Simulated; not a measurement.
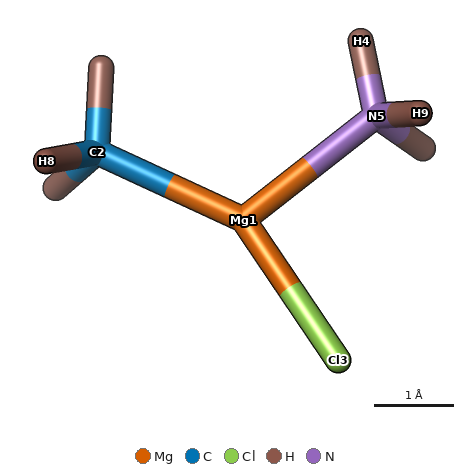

Fig. 1: The starting structure (stick view, seen at a tilt; atoms are numbered from 1 in the order of the input). Sticks mark near contacts. Bond lengths as drawn: Cl–Mg 2.24 Å, C–H 1.10 Å, C–Mg 2.09 Å, H–N 1.01 to 1.02 Å and Mg–N 2.19 Å.

# Nudged elastic band of CH$_{6}$ClMgN

CH$_{6}$ClMgN, computed with RKS PBE0-D4/def2-SVP.

Figures and captions count atoms from 1; the log counts them from 0 in places.

Input file
```yaml
crystal:
  periodic: [false, false, false]
  atoms:
    - {symbol: Mg, position_ang: [-0.245316, -0.740940, -0.310331]}
    - {symbol: C, position_ang: [0.043122, -0.752459, 1.756669]}
    - {symbol: Cl, position_ang: [-0.813295, -1.846571, -2.175594]}
    - {symbol: H, position_ang: [0.435460, 1.951526, -0.702796]}
    - {symbol: N, position_ang: [0.140198, 1.176027, -1.285799]}
    - {symbol: H, position_ang: [-0.893615, -0.927821, 2.297360]}
    - {symbol: H, position_ang: [0.454274, 0.190195, 2.135978]}
    - {symbol: H, position_ang: [0.732014, -1.545427, 2.067663]}
    - {symbol: H, position_ang: [0.846754, 1.036117, -2.001725]}
    - {symbol: H, position_ang: [-0.699695, 1.459353, -1.781424]}
basis:
  gaussian: {orbitals: def2-SVP}
hamiltonian: {xc: pbe0, dispersion: d4}
neb:
  images: 5
  climbing: true
  max_iterations: 40
  initial_path: idpp
  final_atoms:
    - {symbol: Mg, position_ang: [-0.085984, -0.633729, -1.108488]}
    - {symbol: C, position_ang: [0.057774, -0.248936, 1.475693]}
    - {symbol: Cl, position_ang: [-0.204448, -2.827587, -1.209584]}
    - {symbol: H, position_ang: [0.957484, 0.201428, 1.046148]}
    - {symbol: N, position_ang: [-0.015334, 1.177971, -1.608955]}
    - {symbol: H, position_ang: [-0.835361, 0.283246, 1.135189]}
    - {symbol: H, position_ang: [0.116416, -0.137883, 2.557085]}
    - {symbol: H, position_ang: [-0.002094, -1.320207, 1.259687]}
    - {symbol: H, position_ang: [-0.040719, 1.531690, -2.553484]}
    - {symbol: H, position_ang: [0.052166, 1.974007, -0.993290]}
```

Run on 4 threads of Arm Neoverse V1, 23 GiB of memory available, shared host.

Launched with:
```bash
dft run in.yaml --threads 4 --pin off --events-out ev --progress --plain --max-ram 9574MiB
```

What the program printed
```
Functional definition: PBE0
  name "PBE0"
  cite "Adamo & Barone, J. Chem. Phys. 110, 6158 (1999) doi:10.1063/1.478522"
  cite "Perdew, Burke & Ernzerhof, Phys. Rev. Lett. 77, 3865 (1996) doi:10.1103/PhysRevLett.77.3865"
  parent pbe
  parameter a = 0.25
  parameter kappa = 0.804
  parameter beta = 0.06672455060314922
  exchange = (1 - a)*pbe_x(kappa = kappa, mu = beta*pi^2/3) + a*exact_x
  correlation = pbe_c(beta = beta)
967 factors; integrals over basis functions are off by at most 3.0e-4 eV
mean field evaluation 1: about -20567.6660 eV, gradient 6.3e1 eV
mean field evaluation 2: about -20562.2950 eV, gradient 7.4e1 eV
mean field evaluation 4: about -20576.9442 eV, gradient 2.8e0 eV
mean field evaluation 8: about -20577.0153 eV, gradient 2.4e-1 eV
mean field evaluation 16: about -20577.0154 eV, gradient 2.8e-5 eV
mean field -20577.01540662 eV, -756.1913685915 hartree, gradient 2.8e-5 eV, S^2 0.000000; 0 other end points of the search recorded, 0 dependent functions left out
the calculation of the forces begins
reference -20577.01544400 eV, -756.1913699649 hartree; 24, 24 occupied and 70, 70 virtual orbitals, 967 factors
967 factors; integrals over basis functions are off by at most 8.7e-4 eV
mean field evaluation 32: about -20576.7440 eV, gradient 4.5e-5 eV
mean field -20576.74400491 eV, -756.1813947626 hartree, gradient 4.5e-5 eV, S^2 0.000000; 0 other end points of the search recorded, 0 dependent functions left out
[... from here on the field's lines of each further geometry are left out, up to the last ...]
WARN: NEB end point (image 0): max|allowed force component| = 2.639e-1 eV/Å (the criterion of neb.relax_end_points is 1.000e-2). That is over neb.f_tol: it is no minimum, so the barrier can be far off. Relax it first
WARN: NEB end point (image 6): max|allowed force component| = 2.794e-1 eV/Å (the criterion of neb.relax_end_points is 1.000e-2). That is over neb.f_tol: it is no minimum, so the barrier can be far off. Relax it first
NEB iter   1: max|band force component| = 4.442e0 eV/Å  barrier→ = 4.2761 eV  barrier← = 4.0114 eV  Δτ_max = 0.2000 Å  (182 SCF iters)
NEB iter   2: max|band force component| = 3.579e0 eV/Å  barrier→ = 3.3410 eV  barrier← = 3.0763 eV  Δτ_max = 0.2000 Å  (146 SCF iters)
NEB iter   3: max|band force component| = 5.752e0 eV/Å  barrier→ = 2.2803 eV  barrier← = 2.0156 eV  Δτ_max = 0.1015 Å  (145 SCF iters)
NEB iter   4: max|band force component| = 2.069e0 eV/Å  barrier→ = 1.9358 eV  barrier← = 1.6711 eV  Δτ_max = 0.2000 Å  (144 SCF iters)
NEB iter   5: max|band force component| = 4.039e0 eV/Å  barrier→ = 1.7081 eV  barrier← = 1.4434 eV  Δτ_max = 0.1002 Å  (141 SCF iters)
NEB iter   6: max|band force component| = 9.384e-1 eV/Å  barrier→ = 1.3628 eV  barrier← = 1.0981 eV  Δτ_max = 0.1912 Å  (142 SCF iters)
NEB iter   7: max|band force component| = 8.470e-1 eV/Å  barrier→ = 0.9894 eV  barrier← = 0.7246 eV  Δτ_max = 0.1965 Å  (143 SCF iters)
NEB iter   8: max|band force component| = 8.030e-1 eV/Å  barrier→ = 1.0406 eV  barrier← = 0.7758 eV  CI = image 3  Δτ_max = 0.1976 Å  (143 SCF iters)
NEB iter   9: max|band force component| = 6.475e-1 eV/Å  barrier→ = 1.1028 eV  barrier← = 0.8381 eV  CI = image 3  Δτ_max = 0.2000 Å  (143 SCF iters)
NEB iter  10: max|band force component| = 6.768e-1 eV/Å  barrier→ = 1.2001 eV  barrier← = 0.9354 eV  CI = image 3  Δτ_max = 0.1990 Å  (143 SCF iters)
NEB iter  11: max|band force component| = 5.168e-1 eV/Å  barrier→ = 1.1763 eV  barrier← = 0.9116 eV  CI = image 3  Δτ_max = 0.1283 Å  (136 SCF iters)
NEB iter  12: max|band force component| = 3.894e-1 eV/Å  barrier→ = 1.1718 eV  barrier← = 0.9071 eV  CI = image 3  Δτ_max = 0.0862 Å  (140 SCF iters)
NEB iter  13: max|band force component| = 2.339e-1 eV/Å  barrier→ = 1.1595 eV  barrier← = 0.8948 eV  CI = image 3  Δτ_max = 0.0338 Å  (147 SCF iters)
NEB iter  14: max|band force component| = 1.011e-1 eV/Å  barrier→ = 1.1538 eV  barrier← = 0.8891 eV  CI = image 3  Δτ_max = 0.0340 Å  (142 SCF iters)
NEB iter  15: max|band force component| = 6.729e-2 eV/Å  barrier→ = 1.1522 eV  barrier← = 0.8875 eV  CI = image 3  Δτ_max = 0.0769 Å  (141 SCF iters)
the calculation of the forces begins
reference -20576.74882982 eV, -756.1815720746 hartree; 24, 24 occupied and 70, 70 virtual orbitals, 967 factors
these checks for a lower state are left out or cut short: stability, starts, cluster_reference, orbital_swaps, neighbouring_geometries, increment
967 factors; integrals over basis functions are off by at most 9.0e-4 eV
mean field -20576.74482374 eV, -756.1814248540 hartree, gradient 5.5e-6 eV, S^2 0.000000; 0 other end points of the search recorded, 0 dependent functions left out
the calculation of the forces begins
reference -20576.74485967 eV, -756.1814261743 hartree; 24, 24 occupied and 70, 70 virtual orbitals, 967 factors
NEB iter  16: max|band force component| = 4.391e-2 eV/Å  barrier→ = 1.1503 eV  barrier← = 0.8855 eV  CI = image 3  CI's point: of a kind that is not told: the force calls were inconclusive, a negative curvature could not be distinguished from the path's own, the only one lies far off the path, or fixed occupations may fill a level only in part  Δτ_max = 0.0000 Å  (952 SCF iters)
```

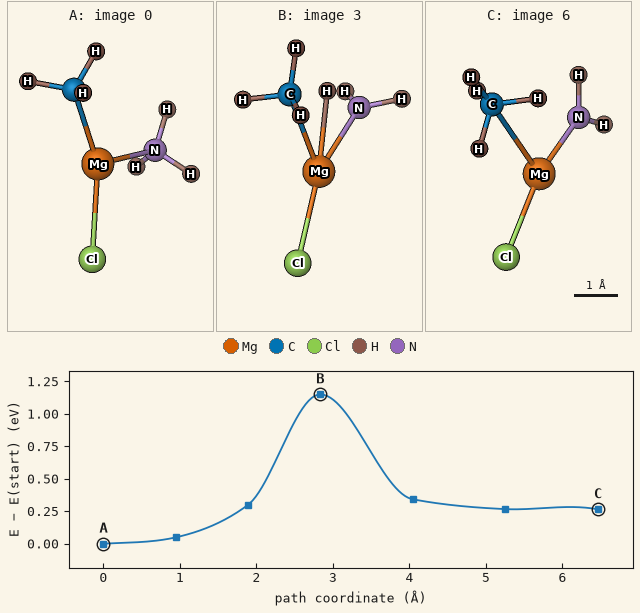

Fig. 2: Images of the last band (counted from 0; ball-and-stick, seen at a tilt) above the energy along the path; the line is a cubic interpolation that uses the forces. The highest image is number 3, 1.150 eV above the start and 0.886 eV above the end (the climbing image); the end lies 0.265 eV above the start. The path is 6.46 Å long. The band converged in 16 iterations. The end points carry forces over 0.1 eV/Å, so they aren't fully relaxed minima and the barriers are approximate.

```
Total energy: -20575.99267955 eV, -756.1537840646 hartree
Atom 0 at    -0.168003    -0.975621    -0.796130 Å, force     0.007822     0.029803     0.004551 eV/Å
Atom 1 at     0.172092    -0.111591     1.278437 Å, force     0.043880     0.037734    -0.038801 eV/Å
Atom 2 at    -0.375832    -3.091389    -1.418500 Å, force    -0.000973     0.002824    -0.001423 eV/Å
Atom 3 at     0.062963     0.679681     0.094334 Å, force     0.005465    -0.014220    -0.012291 eV/Å
Atom 4 at    -0.109714     0.997504    -1.206964 Å, force    -0.018837    -0.014468     0.012144 eV/Å
Atom 5 at    -0.732289    -0.524686     1.761365 Å, force    -0.014140    -0.012520     0.021366 eV/Å
Atom 6 at     0.425932     0.796210     1.849461 Å, force    -0.018706    -0.008714     0.006387 eV/Å
Atom 7 at     1.005679    -0.812488     1.482057 Å, force    -0.009274    -0.009085     0.003688 eV/Å
Atom 8 at     0.664184     1.486473    -1.658074 Å, force     0.003585    -0.015871     0.009969 eV/Å
Atom 9 at    -0.945111     1.555907    -1.385983 Å, force     0.001179     0.004517    -0.005590 eV/Å
Dipole moment:     0.057314     0.849872     0.055622 e Å
```

The last band as extended XYZ (Å, eV, eV/Å)
```
10
Properties=species:S:1:pos:R:3:forces:R:3 image=0 energy=-20577.14291
Mg   -0.2453   -0.7409   -0.3103    0.0001  -0.0128   0.0209
C     0.0431   -0.7525    1.7567   -0.0199   0.0296  -0.2251
Cl   -0.8133   -1.8466   -2.1756   -0.0366  -0.0679  -0.1267
H     0.4355    1.9515   -0.7028    0.0777   0.2202   0.1209
N     0.1402    1.1760   -1.2858   -0.0472  -0.2639   0.1809
H    -0.8936   -0.9278    2.2974   -0.2504  -0.0500   0.1586
H     0.4543    0.1902    2.1360    0.1087   0.2477   0.1071
H     0.7320   -1.5454    2.0677    0.1840  -0.2154   0.0967
H     0.8468    1.0361   -2.0017    0.1799   0.0048  -0.1933
H    -0.6997    1.4594   -1.7814   -0.1964   0.1076  -0.1399
10
Properties=species:S:1:pos:R:3:forces:R:3 image=1 energy=-20577.09440
Mg   -0.2326   -0.9503   -0.4414    0.0049   0.0042   0.0244
C     0.0636   -0.5877    1.6080   -0.0016  -0.0162   0.0285
Cl   -0.7142   -2.3624   -2.1144    0.0100   0.0610  -0.0353
H     0.3045    1.6054   -0.3746    0.0106   0.0772  -0.0331
N     0.0827    1.0815   -1.2227   -0.0051  -0.0243  -0.0080
H    -0.8704   -0.6934    2.1881    0.0021  -0.0131   0.0346
H     0.4365    0.4348    1.8102    0.0001  -0.0180   0.0162
H     0.7922   -1.2769    2.0683   -0.0018  -0.0186   0.0341
H     0.8617    1.2133   -1.8691   -0.0077  -0.0280  -0.0306
H    -0.7242    1.5357   -1.6524   -0.0114  -0.0243  -0.0308
10
Properties=species:S:1:pos:R:3:forces:R:3 image=2 energy=-20576.84442
Mg   -0.1893   -1.0210   -0.5857    0.0125  -0.0240   0.1276
C     0.1008   -0.3996    1.4200    0.0032  -0.1261   0.0633
Cl   -0.5583   -2.8705   -1.7744   -0.0045   0.0673  -0.1219
H     0.1516    1.1878   -0.1978    0.0169   0.2751  -0.1643
N     0.0083    1.0616   -1.2108    0.0003  -0.0181  -0.0217
H    -0.8209   -0.6151    1.9882    0.0099  -0.0483   0.1386
H     0.3839    0.6352    1.6997   -0.0173  -0.0343  -0.0951
H     0.8910   -1.0401    1.8468    0.0022  -0.0534   0.1752
H     0.8247    1.4327   -1.6966   -0.0041  -0.0260  -0.0497
H    -0.7919    1.6291   -1.4893   -0.0190  -0.0123  -0.0519
10
Properties=species:S:1:pos:R:3:forces:R:3 image=3 energy=-20575.99264
Mg   -0.1680   -0.9756   -0.7961    0.0078   0.0298   0.0046
C     0.1721   -0.1116    1.2784    0.0439   0.0377  -0.0388
Cl   -0.3758   -3.0914   -1.4185   -0.0010   0.0028  -0.0014
H     0.0630    0.6797    0.0943    0.0055  -0.0142  -0.0123
N    -0.1097    0.9975   -1.2070   -0.0188  -0.0145   0.0121
H    -0.7323   -0.5247    1.7614   -0.0141  -0.0125   0.0214
H     0.4259    0.7962    1.8495   -0.0187  -0.0087   0.0064
H     1.0057   -0.8125    1.4821   -0.0093  -0.0091   0.0037
H     0.6642    1.4865   -1.6581    0.0036  -0.0159   0.0100
H    -0.9451    1.5559   -1.3860    0.0012   0.0045  -0.0056
10
Properties=species:S:1:pos:R:3:forces:R:3 image=4 energy=-20576.80054
Mg   -0.2085   -0.8719   -1.1584   -0.0029   0.0023  -0.0510
C     0.3002   -0.0130    1.4993    0.0075  -0.0026   0.0534
Cl   -0.1121   -3.0741   -0.9913    0.0121   0.0149   0.0386
H     0.1488    0.6072    0.5954    0.0203   0.0039   0.0534
N    -0.3410    0.9504   -1.6515   -0.0242  -0.0054  -0.0450
H    -0.6143   -0.5563    1.7792   -0.0078  -0.0086  -0.0035
H     0.5607    0.6799    2.3096    0.0080  -0.0334   0.0661
H     1.1279   -0.7272    1.3729   -0.0012  -0.0073  -0.0143
H     0.3064    1.4776   -2.2290   -0.0196   0.0085  -0.0633
H    -1.1682    1.5275   -1.5263    0.0077   0.0278  -0.0343
10
Properties=species:S:1:pos:R:3:forces:R:3 image=5 energy=-20576.87648
Mg   -0.1223   -0.8323   -1.0622    0.0037  -0.0039   0.0039
C     0.3638    0.0232    1.4972    0.0027  -0.0036  -0.0072
Cl    0.3390   -2.9791   -0.7715    0.0074   0.0034   0.0028
H     0.4310    0.7616    0.6802    0.0060   0.0020   0.0077
N    -0.5368    0.8743   -1.7534   -0.0091   0.0047  -0.0014
H    -0.6448   -0.4136    1.5668   -0.0048   0.0036  -0.0082
H     0.5626    0.5593    2.4341    0.0014  -0.0069   0.0052
H     1.1108   -0.7762    1.3838   -0.0077  -0.0003   0.0046
H    -0.5421    1.1407   -2.7336   -0.0115  -0.0097  -0.0159
H    -0.9614    1.6421   -1.2413    0.0121   0.0107   0.0084
10
Properties=species:S:1:pos:R:3:forces:R:3 image=6 energy=-20576.87818
Mg   -0.1646   -0.7662   -1.0118   -0.0891   0.1481  -0.0594
C     0.6391    0.0098    1.3544   -0.0050  -0.0060  -0.0149
Cl    0.6417   -2.8109   -1.0895    0.1021  -0.2328   0.0127
H     1.0632    0.7183    0.6368    0.1127   0.1691  -0.1672
N    -1.0448    0.8278   -1.4831    0.1462  -0.2607   0.0810
H    -0.4525    0.0814    1.3621   -0.2625   0.0114   0.0121
H     0.9956    0.2887    2.3445    0.0998   0.0811   0.2794
H     0.9765   -1.0134    1.1616    0.0830  -0.2489  -0.0444
H    -1.5274    1.0019   -2.3519   -0.1544   0.0709  -0.2647
H    -1.1269    1.6626   -0.9231   -0.0328   0.2678   0.1654
```

Summary

```json
{"quantity": "outcome", "value": "converged"}
{"quantity": "barrier, forward", "value": "1.150 eV"}
{"quantity": "barrier, backward", "value": "0.885 eV"}
{"quantity": "dipole moment (one image of the band)", "value": "4.10 D"}
{"quantity": "wall time", "value": "2.1 min (CPU time 7.7 min)"}
{"quantity": "peak memory", "value": "0.48 GiB"}
```
